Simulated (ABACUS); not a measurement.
# Band-structure run, with input and output: I

I (Fmmm, 1 atom in the cell), computed with Kohn-Sham DFT of a periodic cell, M06-L, SG15 ONCV 1.2 PBE, no spin polarisation (ABACUS 3.10.1).

The structure derives from a Materials Project entry. It belongs to a series of runs on one base structure; here: bands on the converged density.

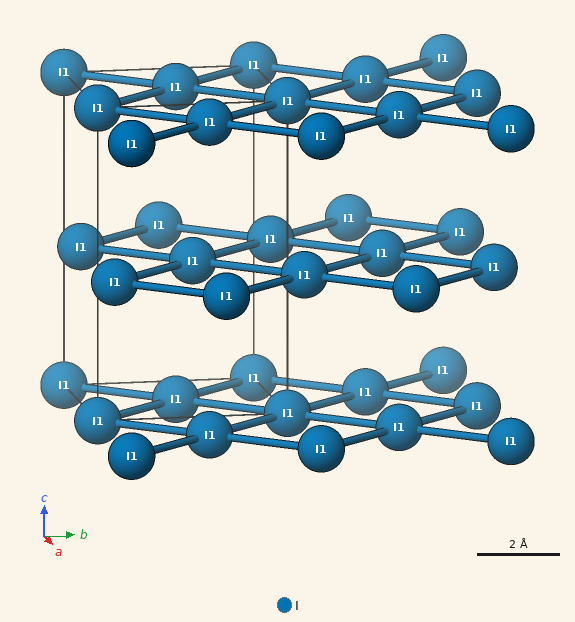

*The structure as given in the input (ball-and-stick view of the cell 4 times as large as that of the calculation, set on its symmetry axes, repeated 2 × 2 × 1, seen slightly off an axis; atoms are numbered from 1 in the order of the input).*

Near neighbours in the crystal (not all of them lie inside the picture): I has 4 I at 3.23 Å.

### The input
```
INPUT_PARAMETERS
suffix              I
calculation         nscf
basis_type          pw
pseudo_dir          ./
symmetry            -1
dft_functional      MGGA_X_M06_L+MGGA_C_M06_L
ecutwfc             82.0
pseudo_rcut         10
nspin               1
nbands              19
ks_solver           dav
smearing_method     fd
smearing_sigma      0.00367493
scf_thr             1e-08
scf_nmax            100
mixing_type         broyden
mixing_beta         0.7
mixing_tau          1
init_chg            file
pw_diag_thr         1e-07
out_band            1
kpar                4
```

### File STRU
```
ATOMIC_SPECIES
I 126.9045 I_ONCV_PBE-1.2.upf

LATTICE_CONSTANT
1.8897261246

LATTICE_VECTORS
0.0000000000 2.3656004428 3.9098401324
2.1922454667 0.0000000000 3.9098401324
2.1922454667 2.3656004428 0.0000000000

ATOMIC_POSITIONS
Direct

I
0.0
1
0.0000000000 0.0000000000 0.0000000000 1 1 1
```

### File KPT
```
K_POINTS
18
Line
0.00000000 0.00000000 0.00000000 10 // G
0.50000000 0.00000000 0.50000000 10 // Y
0.50000000 0.11389424 0.61389424 10 // C
0.05041614 0.50000000 0.55041614 10 // D
0.00000000 0.50000000 0.50000000 10 // X
0.00000000 0.00000000 0.00000000 10 // G
0.50000000 0.50000000 0.00000000 10 // Z
0.94958386 0.50000000 0.44958386 10 // D1
0.86227752 0.36227752 0.50000000 10 // H
0.50000000 0.11389424 0.61389424 1 // C
0.50000000 0.88610576 0.38610576 10 // C1
0.50000000 0.50000000 0.00000000 1 // Z
0.00000000 0.50000000 0.50000000 10 // X
0.13772248 0.63772248 0.50000000 1 // H1
0.86227752 0.36227752 0.50000000 10 // H
0.50000000 0.00000000 0.50000000 1 // Y
0.50000000 0.50000000 0.50000000 10 // L
0.00000000 0.00000000 0.00000000 1 // G
```

Machine: 4 threads of AMD EPYC (Zen 5), 16 GiB of memory available, shared host.

Launched with:
```bash
OMP_NUM_THREADS=1 mpirun -np 4 abacus > log
```

### Log
```
ABACUS v3.10.1

               Atomic-orbital Based Ab-initio Computation at UStc

 ------------------------------------------------------------------------------------

 READING GENERAL INFORMATION
                           global_out_dir = OUT.I/
                           global_in_card = INPUT
                               pseudo_dir = ./
                              orbital_dir =
                                    DSIZE = 4
                                    GSIZE = 1

 READING UNITCELL INFORMATION
                                    ntype = 1
                  lattice constant (Bohr) = 1.88973
              lattice constant (Angstrom) = 1

 READING ATOM TYPE 1
                               atom label = I
                      L=0, number of zeta = 1
                      L=1, number of zeta = 1
                      L=2, number of zeta = 1
             number of atom for this type = 1

                        TOTAL ATOM NUMBER = 1
DIRECT COORDINATES
    atom                   x                   y                   z     mag                  vx                  vy                  vz
taud_I1            0.0000000000        0.0000000000        0.0000000000  0.0000        0.0000000000        0.0000000000        0.0000000000

                          Volume (Bohr^3) = 273.663
                             Volume (A^3) = 40.5526

 Lattice vectors: (Cartesian coordinate: in unit of a_0)
                   +0             +2.3656            +3.90984
             +2.19225                  +0            +3.90984
             +2.19225             +2.3656                  +0
 Reciprocal vectors: (Cartesian coordinate: in unit of 2 pi/a_0)
            -0.228077           +0.211363           +0.127882
            +0.228077           -0.211363           +0.127882
            +0.228077           +0.211363           -0.127882
 The esolver type has been set to : ksdft_pw

                PAO radial cut off (Bohr) = 10

 Read in pseudopotential file is I_ONCV_PBE-1.2.upf
                     pseudopotential type = NC
          exchange-correlation functional = PBE
                 nonlocal core correction = 0
                        valence electrons = 17
                                     lmax = 2
                           number of zeta = 0
                     number of projectors = 6
                           L of projector = 0
                           L of projector = 0
                           L of projector = 1
                           L of projector = 1
                           L of projector = 2
                           L of projector = 2
 XC functional updated to : MGGA_X_M06_L+MGGA_C_M06_L
          exchange-correlation functional = MGGA_X_M06_L+MGGA_C_M06_L
     initial pseudo atomic orbital number = 0

 SETUP THE ELECTRONS NUMBER
             electron number of element I = 17
       total electron number of element I = 17
            AUTOSET number of electrons:  = 17
                           occupied bands = 9
                                   NBANDS = 19
                                   NLOCAL = 9

%%%%%%%%%%%%%%%%%%%%%%%%%%%%%%%%%%%%%%%%%%%%%%%%%%%%%%%%%%%%%%%%%%%%%%%%%%%%%%%%%%%%%%%%%%%%%%%%%%%%%%%%%%
 Warning: the number of valence electrons in pseudopotential > 7 for I: [Kr] 4d10 5s2 5p5
 Pseudopotentials with additional electrons can yield (more) accurate outcomes, but may be less efficient.
 If you're confident that your chosen pseudopotential is appropriate, you can safely ignore this warning.
%%%%%%%%%%%%%%%%%%%%%%%%%%%%%%%%%%%%%%%%%%%%%%%%%%%%%%%%%%%%%%%%%%%%%%%%%%%%%%%%%%%%%%%%%%%%%%%%%%%%%%%%%%

 SETUP THE PLANE WAVE BASIS
 energy cutoff for charge/potential (unit:Ry) = 328
            fft grid for charge/potential = [ 50, 50, 36 ]
                        fft grid division = [ 1, 1, 1 ]
        big fft grid for charge/potential = [ 50, 50, 36 ]
                                     nbxx = 90000
                                     nrxx = 90000

 SETUP PLANE WAVES FOR CHARGE/POTENTIAL
                    number of plane waves = 27469
                         number of sticks = 1271

 PARALLEL PW FOR CHARGE/POTENTIAL
     PROC   COLUMNS(POT)             PW
        1           1271          27469
 --------------- sum -------------------
        1           1271          27469
                            number of |g| = 3712
                                  max |g| = 29.6594
                                  min |g| = 0

----------- Double Check Mixing Parameters Begin ------------
mixing_type: broyden
mixing_beta: 0.7
mixing_gg0: 1
mixing_gg0_min: 0.1
mixing_ndim: 8
----------- Double Check Mixing Parameters End ------------

 SETUP K-POINTS
                                    nspin = 1
                                   nkstot = 135
K-POINTS DIRECT COORDINATES
 KPOINTS    DIRECT_X    DIRECT_Y    DIRECT_Z  WEIGHT
       1  0.00000000  0.00000000  0.00000000  1.0000
       2  0.05000000  0.00000000  0.05000000  1.0000
       3  0.10000000  0.00000000  0.10000000  1.0000
       4  0.15000000  0.00000000  0.15000000  1.0000
       5  0.20000000  0.00000000  0.20000000  1.0000
       6  0.25000000  0.00000000  0.25000000  1.0000
       7  0.30000000  0.00000000  0.30000000  1.0000
       8  0.35000000  0.00000000  0.35000000  1.0000
       9  0.40000000  0.00000000  0.40000000  1.0000
      10  0.45000000  0.00000000  0.45000000  1.0000
      11  0.50000000  0.00000000  0.50000000  1.0000
      12  0.50000000  0.01138942  0.51138942  1.0000
      13  0.50000000  0.02277885  0.52277885  1.0000
      14  0.50000000  0.03416827  0.53416827  1.0000
      15  0.50000000  0.04555770  0.54555770  1.0000
      16  0.50000000  0.05694712  0.55694712  1.0000
      17  0.50000000  0.06833654  0.56833654  1.0000
      18  0.50000000  0.07972597  0.57972597  1.0000
      19  0.50000000  0.09111539  0.59111539  1.0000
      20  0.50000000  0.10250482  0.60250482  1.0000
      21  0.50000000  0.11389424  0.61389424  1.0000
      22  0.45504161  0.15250482  0.60754643  1.0000
      23  0.41008323  0.19111539  0.60119862  1.0000
      24  0.36512484  0.22972597  0.59485081  1.0000
      25  0.32016646  0.26833654  0.58850300  1.0000
      26  0.27520807  0.30694712  0.58215519  1.0000
      27  0.23024968  0.34555770  0.57580738  1.0000
      28  0.18529130  0.38416827  0.56945957  1.0000
      29  0.14033291  0.42277885  0.56311176  1.0000
      30  0.09537453  0.46138942  0.55676395  1.0000
[... 105 further k points ...]

           k-point number in this process = 34
       minimum distributed K point number = 33

[... K-POINTS CARTESIAN COORDINATES: 34 rows ...]

[... K-POINTS DIRECT COORDINATES: 34 rows ...]

 SETUP PLANE WAVES FOR WAVE FUNCTIONS
     energy cutoff for wavefunc (unit:Ry) = 82
              fft grid for wave functions = [ 50, 50, 36 ]
                    number of plane waves = 4375
                         number of sticks = 375

 PARALLEL PW FOR WAVE FUNCTIONS
     PROC   COLUMNS(POT)             PW
        1            375           4375
 --------------- sum -------------------
        1            375           4375

 SETUP NONLOCAL PSEUDOPOTENTIALS IN PLANE WAVE BASIS
 I non-local projectors:
 projector 1 L=0
 projector 2 L=0
 projector 3 L=1
 projector 4 L=1
 projector 5 L=2
 projector 6 L=2
      TOTAL NUMBER OF NONLOCAL PROJECTORS = 18

 Init Non-Local PseudoPotential table :
 Init Non-Local-Pseudopotential done.

                                     npwx = 3444

 -------------------------------------------
 NONSELF-CONSISTENT
 -------------------------------------------
                                 init_chg = file
 try to read charge from file
 Read in the charge density: OUT.I//I-CHARGE-DENSITY.restart
 try to read kinetic energy density from file
 Read in the kinetic energy density: OUT.I//I-TAU-DENSITY.restart

 PW ALGORITHM --------------- ION=   1  ELEC=   1--------------------------------
 k(1/135) Iter steps (avg)=15 threshold=1e-07
 k(2/135) Iter steps (avg)=17 threshold=1e-07
 k(3/135) Iter steps (avg)=27 threshold=1e-07
 k(4/135) Iter steps (avg)=25 threshold=1e-07
 k(5/135) Iter steps (avg)=17 threshold=1e-07
 k(6/135) Iter steps (avg)=15 threshold=1e-07
 k(7/135) Iter steps (avg)=23 threshold=1e-07
 k(8/135) Iter steps (avg)=23 threshold=1e-07
 k(9/135) Iter steps (avg)=19 threshold=1e-07
 k(10/135) Iter steps (avg)=21 threshold=1e-07
 k(11/135) Iter steps (avg)=21 threshold=1e-07
 k(12/135) Iter steps (avg)=24 threshold=1e-07
 k(13/135) Iter steps (avg)=26 threshold=1e-07
 k(14/135) Iter steps (avg)=20 threshold=1e-07
 k(15/135) Iter steps (avg)=21 threshold=1e-07
 k(16/135) Iter steps (avg)=18 threshold=1e-07
 k(17/135) Iter steps (avg)=18 threshold=1e-07
 k(18/135) Iter steps (avg)=17 threshold=1e-07
 k(19/135) Iter steps (avg)=16 threshold=1e-07
 k(20/135) Iter steps (avg)=15 threshold=1e-07
 k(21/135) Iter steps (avg)=16 threshold=1e-07
 k(22/135) Iter steps (avg)=17 threshold=1e-07
 k(23/135) Iter steps (avg)=18 threshold=1e-07
 k(24/135) Iter steps (avg)=17 threshold=1e-07
 k(25/135) Iter steps (avg)=21 threshold=1e-07
 k(26/135) Iter steps (avg)=22 threshold=1e-07
 k(27/135) Iter steps (avg)=17 threshold=1e-07
 k(28/135) Iter steps (avg)=19 threshold=1e-07
 k(29/135) Iter steps (avg)=17 threshold=1e-07
 k(30/135) Iter steps (avg)=16 threshold=1e-07
 k(31/135) Iter steps (avg)=20 threshold=1e-07
 k(32/135) Iter steps (avg)=20 threshold=1e-07
 k(33/135) Iter steps (avg)=21 threshold=1e-07
 k(34/135) Iter steps (avg)=22 threshold=1e-07
[... levels at 34 k points of this process ...]

 Density error is 0.00000000000
                          Error Threshold = 1.00000000000e-07
----------------------------------------------------------
     Energy           Rydberg                 eV
----------------------------------------------------------
 E_KohnSham     -198.0806922894      -2695.0260789210
 E_KS(sigma->0) -198.0803621354      -2695.0215869453
 E_Harris       -198.0806922894      -2695.0260789210
 E_band         -27.2749422770       -371.0946275882
 E_one_elec     -106.6372557844      -1450.8742977517
 E_Hartree      52.6836482887        716.7978081547
 E_xc           -19.0716251059       -259.4827715600
 E_Ewald        -125.0547993798      -1701.4578338127
 E_entropy(-TS) -0.0006603080        -0.0089839514
 E_descf        0.0000000000         0.0000000000
 E_exx          0.0000000000         0.0000000000
 E_Fermi        0.4686090231         6.3757528482
----------------------------------------------------------

 charge density convergence is achieved
 final etot is -2695.0260789 eV
 EFERMI = 6.3757528482 eV

 STATE ENERGY(eV) AND OCCUPATIONS    NSPIN == 1
 1/34 kpoint (Cartesian) = 0.0000 0.0000 0.0000 (3431 pws)
       1       -38.2442      0.0148148
       2       -38.2088      0.0148148
       3       -37.9964      0.0148148
       4       -37.9794      0.0148148
       5       -37.9290      0.0148148
       6       -7.45963      0.0148148
       7        4.96224      0.0148148
       8        7.59039    4.17377e-13
       9        7.89691    9.08019e-16
      10        11.0893    1.69726e-43
      11        15.9676    7.20057e-86
      12        16.0120    2.96196e-86
      13        19.2389        0.00000
      14        19.9945        0.00000
      15        20.1507        0.00000
      16        20.8435        0.00000
      17        25.9894        0.00000
      18        26.5116        0.00000
      19        29.6850        0.00000

 2/34 kpoint (Cartesian) = 0.0000 0.021136 0.0000 (3429 pws)
       1       -38.2430      0.0148148
       2       -38.2092      0.0148148
       3       -37.9966      0.0148148
       4       -37.9796      0.0148148
       5       -37.9285      0.0148148
       6       -7.41210      0.0148148
       7        4.99764      0.0148148
       8        7.41145    1.49524e-11
       9        7.67250    8.07732e-14
      10        11.1976    1.94326e-44
      11        16.2703    1.68806e-88
      12        16.2834    1.30004e-88
      13        18.4413        0.00000
      14        19.1222        0.00000
      15        21.1055        0.00000
      16        21.8435        0.00000
      17        23.9655        0.00000
      18        28.5468        0.00000
      19        29.7663        0.00000

 3/34 kpoint (Cartesian) = 0.0000 0.042273 0.0000 (3435 pws)
       1       -38.2398      0.0148148
       2       -38.2102      0.0148148
       3       -37.9972      0.0148148
       4       -37.9800      0.0148148
       5       -37.9273      0.0148148
       6       -7.27116      0.0148148
       7        5.10075      0.0148148
       8        6.94497    1.68482e-07
       9        7.10860    6.38595e-09
      10        11.4700    8.37462e-47
      11        17.0007        0.00000
      12        17.1081        0.00000
      13        17.4751        0.00000
      14        18.0553        0.00000
      15        21.8844        0.00000
      16        22.5450        0.00000
      17        23.2927        0.00000
      18        30.0099        0.00000
      19        30.3357        0.00000

 4/34 kpoint (Cartesian) = 0.0000 0.063409 0.0000 (3429 pws)
       1       -38.2347      0.0148148
       2       -38.2119      0.0148148
       3       -37.9980      0.0148148
       4       -37.9808      0.0148148
       5       -37.9254      0.0148148
       6       -7.04199      0.0148148
       7        5.26222      0.0148148
       8        6.32904      0.0106361
       9        6.38402     0.00679632
      10        11.8427    4.84556e-50
      11        16.6650        0.00000
      12        17.0958        0.00000
      13        17.7424        0.00000
      14        18.3416        0.00000
      15        20.3301        0.00000
      16        24.1510        0.00000
      17        24.8866        0.00000
      18        28.3724        0.00000
      19        30.1623        0.00000

 5/34 kpoint (Cartesian) = 0.0000 0.084545 0.0000 (3427 pws)
       1       -38.2283      0.0148148
       2       -38.2139      0.0148148
       3       -37.9991      0.0148148
       4       -37.9817      0.0148148
       5       -37.9230      0.0148148
       6       -6.73414      0.0148148
       7        5.46638      0.0148148
       8        5.61522      0.0148148
       9        5.67743      0.0148148
      10        12.2876    6.61816e-54
      11        16.0471    1.46802e-86
      12        16.2601    2.07328e-88
      13        17.1981        0.00000
      14        19.8551        0.00000
      15        20.5335        0.00000
      16        25.8785        0.00000
      17        26.4647        0.00000
      18        26.6025        0.00000
      19        28.4678        0.00000

 6/34 kpoint (Cartesian) = 0.0000 0.10568 0.0000 (3427 pws)
       1       -38.2213      0.0148148
       2       -38.2162      0.0148148
       3       -38.0003      0.0148148
       4       -37.9827      0.0148148
       5       -37.9204      0.0148148
       6       -6.36308      0.0148148
       7        4.86373      0.0148148
       8        5.06128      0.0148148
       9        5.69182      0.0148148
      10        12.7526    6.05404e-58
      11        15.5516    2.95500e-82
      12        15.6452    4.54363e-83
      13        15.9338    1.41440e-85
      14        21.5737        0.00000
      15        21.8562        0.00000
      16        24.5852        0.00000
      17        26.7834        0.00000
      18        27.7914        0.00000
      19        28.4194        0.00000

[... levels at 28 further k points ...]

 --------------------------------------------
 !FINAL_ETOT_IS -2695.026078921046 eV
 --------------------------------------------

 Output bands in file: OUT.I/BANDS_1.dat
```

### Standard output
```
ABACUS v3.10.1

               Atomic-orbital Based Ab-initio Computation at UStc

 dft_functional readin is: MGGA_X_M06_L+MGGA_C_M06_L
 dft_functional in pseudopot file is: PBE
 Please make sure this is what you need

%%%%%%%%%%%%%%%%%%%%%%%%%%%%%%%%%%%%%%%%%%%%%%%%%%%%%%%%%%%%%%%%%%%%%%%%%%%%%%%%%%%%%%%%%%%%%%%%%%%%%%%%%
 Warning: the number of valence electrons in pseudopotential > 7 for I: [Kr] 4d10 5s2 5p5
 Pseudopotentials with additional electrons can yield (more) accurate outcomes, but may be less efficient.
 If you're confident that your chosen pseudopotential is appropriate, you can safely ignore this warning.
%%%%%%%%%%%%%%%%%%%%%%%%%%%%%%%%%%%%%%%%%%%%%%%%%%%%%%%%%%%%%%%%%%%%%%%%%%%%%%%%%%%%%%%%%%%%%%%%%%%%%%%%%

 UNIFORM GRID DIM        : 50 * 50 * 36
 UNIFORM GRID DIM(BIG)   : 50 * 50 * 36
func,idMGGA_X_M06_L 203
func,idMGGA_C_M06_L 233
 ---------------------------------------------------------
 ---------------------------------------------------------
 SPIN    KPOINTS         PROCESSORS  THREADS
 1       135             4           4
 ---------------------------------------------------------
 Use plane wave basis
 ---------------------------------------------------------
 ELEMENT NATOM       XC
 I       1
 ---------------------------------------------------------
 Initial plane wave basis and FFT box
 ---------------------------------------------------------
 -------------------------------------------
 NONSELF-CONSISTENT :
 -------------------------------------------
 START CHARGE      : file
 ITER       ETOT/eV          EDIFF/eV         DRHO         DKIN     TIME/s
 DA1     -2.69502608e+03   0.00000000e+00   0.0000e+00   0.0000e+00  29.56
```

### Summary

```json
{"quantity": "outcome", "value": "converged"}
{"quantity": "space group (tolerance 0.01 Å)", "value": "Fmmm (69)"}
{"quantity": "electrons treated", "value": "17"}
{"quantity": "Fermi energy of the self-consistent step", "value": "6.584 eV"}
{"quantity": "wall time", "value": "30 s (CPU time 2 min)"}
{"quantity": "peak memory", "value": "0.48 GiB"}
```

### Remarks

The cell holds an odd number of electrons but the run has no spin polarisation, so it comes out as a metal.
